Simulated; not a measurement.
# How the atoms sit in Lu₂V₂O₇

Lu₂V₂O₇ (space group Fd3̄m, No. 227); a = 9.761 Å. The picture shows the structure after relaxing cell and atoms with LDA.

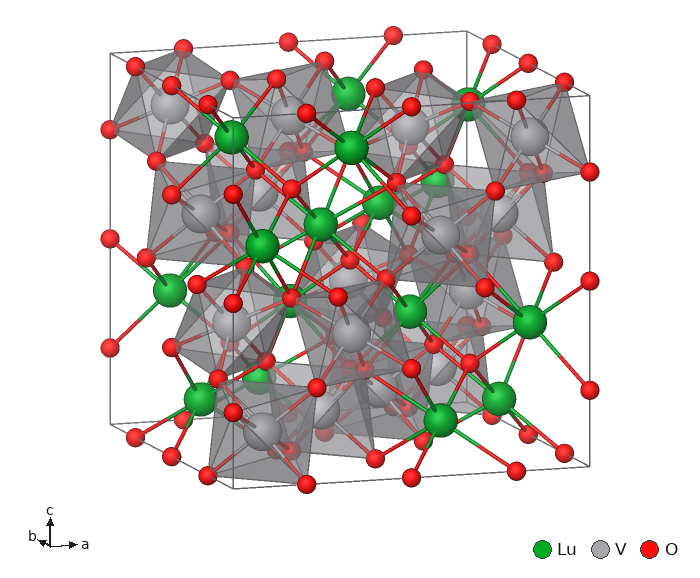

The V atoms sit inside the shaded polyhedra. The frame is the conventional cell.

Each Lu has eight O neighbours, two at 2.11 Å and six at 2.39 Å. Each V has six O neighbours, 1.90 Å away, at the corners of a distorted octahedron. The VO₆ octahedra share corners with one another. The bonds link all atoms into one three-dimensional net.

The conventional cell holds 8 formula units in 930.0 Å³, which makes a density of 8.05 g/cm³. The run says nothing on whether this crystal structure is the stable one.

Measured cost: 2.5 min on 4 threads of AMD EPYC 7R43 (Zen 3), shared host (cell relaxation, LDA, spin-polarised, Lu2V2O7, 22 atoms, k-mesh 5×5×5, cutoff 420 eV).
